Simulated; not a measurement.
Field-gradient calculation, with input and output: Rb2WS4 (part 1 of 2)

- system: Rb2WS4 (28 atoms in the cell)
- method: DFT, r2SCAN, plane-wave PAW, default files, scalar-relativistic, no spin polarisation

It belongs to a series of runs on one base structure; here: functional r2SCAN at the relaxed positions. Figures and captions count atoms from 1; the log counts them from 0 in places.

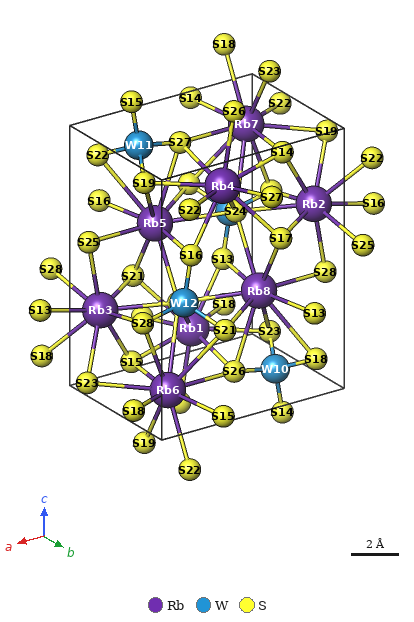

Fig. 1: The input geometry (ball-and-stick view of the cell of the calculation, seen at an oblique angle; bonded neighbours outside the cell are drawn too; atoms are numbered from 1 in the order of the input).

## Input file
```yaml
crystal:
  lattice:
    - [9.6254, 0.0, 0.0]
    - [0.0, 7.0218, 0.0]
    - [0.0, 0.0, 12.3761]
  atoms:
    - { symbol: Rb, position: [0.4593140546, 0.25, 0.1656060828] }
    - { symbol: Rb, position: [0.0406859454, 0.75, 0.6656060828] }
    - { symbol: Rb, position: [0.9593140546, 0.25, 0.3343939172] }
    - { symbol: Rb, position: [0.5406859454, 0.75, 0.8343939172] }
    - { symbol: Rb, position: [0.6591932527, 0.25, 0.6083458739] }
    - { symbol: Rb, position: [0.8408067473, 0.75, 0.1083458739] }
    - { symbol: Rb, position: [0.1591932527, 0.25, 0.8916541261] }
    - { symbol: Rb, position: [0.3408067473, 0.75, 0.3916541261] }
    - { symbol: W, position: [0.2479861164, 0.25, 0.5733480343] }
    - { symbol: W, position: [0.2520138836, 0.75, 0.0733480343] }
    - { symbol: W, position: [0.7479861164, 0.25, 0.9266519657] }
    - { symbol: W, position: [0.7520138836, 0.75, 0.4266519657] }
    - { symbol: S, position: [0.2877174677, 0.25, 0.3982749992] }
    - { symbol: S, position: [0.2122825323, 0.75, 0.8982749992] }
    - { symbol: S, position: [0.7877174677, 0.25, 0.1017250008] }
    - { symbol: S, position: [0.7122825323, 0.75, 0.6017250008] }
    - { symbol: S, position: [0.3448011256, 0.9966945065, 0.6450509188] }
    - { symbol: S, position: [0.1551988744, 0.0033054935, 0.1450509188] }
    - { symbol: S, position: [0.8448011256, 0.5033054935, 0.8549490812] }
    - { symbol: S, position: [0.6551988744, 0.4966945065, 0.3549490812] }
    - { symbol: S, position: [0.6551988744, 0.0033054935, 0.3549490812] }
    - { symbol: S, position: [0.8448011256, 0.9966945065, 0.8549490812] }
    - { symbol: S, position: [0.1551988744, 0.4966945065, 0.1450509188] }
    - { symbol: S, position: [0.3448011256, 0.5033054935, 0.6450509188] }
    - { symbol: S, position: [0.0224916996, 0.25, 0.6077609794] }
    - { symbol: S, position: [0.4775083004, 0.75, 0.1077609794] }
    - { symbol: S, position: [0.5224916996, 0.25, 0.8922390206] }
    - { symbol: S, position: [0.9775083004, 0.75, 0.3922390206] }
kpoints:
  mp_grid: { grid: [2, 3, 2] }
scf:
  occupations: { method: fermi_dirac, width: 0.02 }
hamiltonian:
  xc: r2scan
  pseudopotentials: { kind: paw }
output:
  forces: true
  stress: true
  populations: true
  efg:
    quadrupole_moments_barn: { Rb: 0.1335, S: -0.0694 }
    contact_densities: true
```

Run on 1 thread of an x86-64 CPU, shared host.

Command:
```bash
dft run input.yaml --threads 1 --pin off --max-ram 3072MiB --backend cpu --events-out ev --progress --plain --runs-dir out
```

## The program's output
```
Rb, W: output.efg is read without spin–orbit coupling, which moves field gradients at and beside such atoms by some per cent and up to a factor of two; PAW files take it under magnetization.noncollinear and magnetization.spin_orbit
Engine: dft, x86_64-unknown-linux-gnu
Pseudopotentials: kind: paw
Pseudopotential: Rb, paw, valence charge 9, recommended cutoff 500 eV (meta_gga), Rb.paw
Pseudopotential: W, paw, valence charge 14, recommended cutoff 500 eV (meta_gga), W.paw
Pseudopotential: S, paw, valence charge 6, recommended cutoff 500 eV (meta_gga), S.paw
Functional definition: r2SCAN
  parameter k0 = 0.174
  parameter k1 = 0.065
  parameter a1 = 4.9479
  exchange = r2scan_x(k0 = k0, k1 = k1, a1 = a1)
  correlation = r2scan_c
Crystal: 28 atoms, lattice volume = 836.471 Å³
Basis set: ecut = 500 eV, 21251 PW (Γ), exchange–correlation on 288×216×384 points (64 copies of the dense FFT grid, shifted against one another)
Bands: 140, of which v1, the nominal top of the filled ones, is band 112 counted from 1 (111 counted from 0)
Symmetry: 8 space group operations
Space group: Pnma (ITA 62), of the structure as read, at distance tolerance 9.4e-5 Å
k-points: 8 of 12
Non-local potential: Rb, projectors of the file, l = 0: 3, l = 1: 2, l = 2: 2
Non-local potential: W, projectors of the file, l = 0: 3, l = 1: 2, l = 2: 2, l = 3: 1
Non-local potential: S, projectors of the file, l = 0: 2, l = 1: 2, l = 2: 2
PAW form: soft (Blöchl's): semilocal exchange-correlation on the pseudo side does not see the compensation charge
PAW frozen core: Rb, regenerated for the run's functional (the file was generated under x = pbe(κ = 0.804, μ = 0.2195149727645171), c = pbe(β = 0.06672455060314922))
PAW frozen core: W, regenerated for the run's functional (the file was generated under x = pbe(κ = 0.804, μ = 0.2195149727645171), c = pbe(β = 0.06672455060314922))
PAW frozen core: S, regenerated for the run's functional (the file was generated under x = pbe(κ = 0.804, μ = 0.2195149727645171), c = pbe(β = 0.06672455060314922))
PAW one-centre angular grid: Rb, 302 points (default); XC on 160 Gauss nodes
PAW one-centre angular grid: W, 590 points (default); XC on 160 Gauss nodes
PAW one-centre angular grid: S, 302 points (default); XC on 160 Gauss nodes
Initial density: superposition of atomic densities (neutral atoms: chi_scale 0, normalization atom), corrected by the library's trained network
Initial wavefunctions: pseudopotential atomic-orbital guess
Functional: x = r2scan, c = r2scan; τ floored in thin density (d = 2e-4 eV/Å³)
SCF iter   1: F=—  HF=-82339.071353 eV  |F-HF|=—  |Δ(HF+E_count)|=         —  Δρ=4.19e-3  dr2=8.84e-2  dr2_τ=4.29e-1  ethr=1.77e-3  ⟨swp⟩=6.1  Hψ=4318  notcnv=0  defer=41
preconditioner: auto → Resta (q_TF=auto, 2.190 Å⁻¹)  ε∞=3.8  [insulator: Δε(μ)=2.151 eV  Ē_g=10.113 eV  σ=0.020 eV  W_gap=1.00  n_scr=142 (ndim 8)  ℏωp=17.0 eV  f_vac=0.018  D(μ)=0.00/eV (n_scr^D=0)  ε∞_Penn≈3.8]
SCF iter   2: F=—  HF=-82339.239939 eV  |F-HF|=—  |Δ(HF+E_count)|=   1.69e-1  Δρ=2.44e-3  dr2=2.67e-2  dr2_τ=1.91e-3  ethr=3.95e-5  ⟨swp⟩=2.0  Hψ=2053  notcnv=0  defer=163
SCF iter   3: F=—  HF=-82339.237287 eV  |F-HF|=—  |Δ(HF+E_count)|=   2.65e-3  Δρ=6.49e-4  dr2=8.13e-3  dr2_τ=9.58e-4  ethr=1.19e-5  ⟨swp⟩=3.0  Hψ=1882  notcnv=0  defer=163
SCF iter   4: F=—  HF=-82339.236639 eV  |F-HF|=—  |Δ(HF+E_count)|=   6.48e-4  Δρ=2.92e-4  dr2=1.84e-3  dr2_τ=2.38e-4  ethr=3.63e-6  ⟨swp⟩=2.0  Hψ=1402  notcnv=0  defer=163
SCF iter   5: F=—  HF=-82339.236502 eV  |F-HF|=—  |Δ(HF+E_count)|=   1.37e-4  Δρ=9.55e-5  dr2=1.58e-4  dr2_τ=2.93e-6  ethr=8.22e-7  ⟨swp⟩=2.0  Hψ=1135  notcnv=0  defer=163
SCF iter   6: F=—  HF=-82339.236513 eV  |F-HF|=—  |Δ(HF+E_count)|=   1.08e-5  Δρ=3.20e-5  dr2=1.88e-5  dr2_τ=7.45e-7  ethr=7.05e-8  ⟨swp⟩=2.0  Hψ=1323  notcnv=0  defer=163
SCF iter   7: F=—  HF=-82339.237346 eV  |F-HF|=—  |Δ(HF+E_count)|=   8.32e-4  Δρ=6.88e-6  dr2=6.80e-7  dr2_τ=3.01e-8  ethr=8.41e-9  ⟨swp⟩=2.0  Hψ=1629  notcnv=0  defer=163
SCF iter   8: F=-82339.237346 eV  HF=-82339.237346 eV  |F-HF|=3.11e-8  |Δ(HF+E_count)|=   3.20e-7  Δρ=2.08e-6  dr2=6.65e-8  dr2_τ=6.05e-9  ethr=4.46e-11  ⟨swp⟩=14.4  Hψ=6268  notcnv=0
SCF 1 converged in 8 iterations: F = -82339.237346 eV  dr2 = 6.65e-8
  greatest PAW one-centre occupation: 0.999 electrons in one spin orbital (limit 2), on the W atom at site 11 (counted from 0), in its partial waves of l = 0
SCF converged after 8 iterations
Free energy (F): -82339.237346 eV
Harris-Foulkes:  -82339.237346 eV  (|F-HF|=3.11e-8)
Internal energy: -82339.237346 eV  (E = F + TS)
E sigma→0 (E₀):  -82339.237346 eV
Fermi energy:    4.861912 eV
--- Per-component energies (eV) ---
  E_band       = -2170.311262
  E_kinetic    = 5038.480956
  E_local      = -13649.708434  (includes V_loc(G=0)·N_el)
  E_nonlocal   = 1835.576772
  E_hartree    = 4538.040148
  E_xc         = -3455.631310
  E_vxc        = -3751.789833  (∫ρ·V_xc dr)
  E_paw        = -65201.466583  (= ΣΔE_a)
  E_vpaw       = -911.668801  (= ΣTr[D̂ρ^β])
  E_aug_tail   = -0.000176  (compensation charges beyond the density's cutoff)
  E_vtau       = 192.729492  (kinetic-family band-sum trace: ∫τ·v_τ [+ j·A + Jᵃ·Aᵃ] dr)
  E_ewald      = -11439.245236
  E_core_change = -5.283482  (= ΣΔE_core)
  E_smearing   = -0.000000  (= −TS)
  E_closure    = 0.000000  (closes the sum)
  Σ components = -82339.237346   (vs F -82339.237346, Δ=0.00e0)
--- Forces (eV/Å), atoms counted from 1 ---
  atom   1  Rb    -0.00781774     0.00000000     0.01409460
  atom   2  Rb     0.00781774     0.00000000     0.01409460
  atom   3  Rb    -0.00781774     0.00000000    -0.01409460
  atom   4  Rb     0.00781774     0.00000000    -0.01409460
  atom   5  Rb    -0.00643877     0.00000000     0.00060183
  atom   6  Rb     0.00643877     0.00000000     0.00060183
  atom   7  Rb    -0.00643877     0.00000000    -0.00060183
  atom   8  Rb     0.00643877     0.00000000    -0.00060183
  atom   9  W      0.06344561     0.00000000     0.01853404
  atom  10  W     -0.06344561     0.00000000     0.01853404
  atom  11  W      0.06344561     0.00000000    -0.01853404
  atom  12  W     -0.06344561     0.00000000    -0.01853404
  atom  13  S     -0.04815882    -0.00000000     0.29058711
  atom  14  S      0.04815882     0.00000000     0.29058711
  atom  15  S     -0.04815882     0.00000000    -0.29058711
  atom  16  S      0.04815882    -0.00000000    -0.29058711
  atom  17  S     -0.13178908     0.25821010    -0.13293530
  atom  18  S      0.13178908    -0.25821010    -0.13293530
  atom  19  S     -0.13178908    -0.25821010     0.13293530
  atom  20  S      0.13178908     0.25821010     0.13293530
  atom  21  S      0.13178908    -0.25821010     0.13293530
  atom  22  S     -0.13178908     0.25821010     0.13293530
  atom  23  S      0.13178908     0.25821010    -0.13293530
  atom  24  S     -0.13178908    -0.25821010    -0.13293530
  atom  25  S      0.25705115    -0.00000000    -0.05418345
  atom  26  S     -0.25705115    -0.00000000    -0.05418345
  atom  27  S      0.25705115    -0.00000000     0.05418345
  atom  28  S     -0.25705115     0.00000000     0.05418345
  max |Σ_I F_I| component: 6.94e-17 eV/Å
--- Stress (GPa, compression-positive) ---
        0.165155       0.000000       0.000000
        0.000000      -0.020974       0.000000
        0.000000       0.000000       0.137050
  P = ⅓ Tr σ = 0.0937 GPa (0.937 kbar)
```

Time and hardware: the run behind this (28 atoms in its input) took 2 min (wall time) on one thread (processor not recorded). The program was a development build.
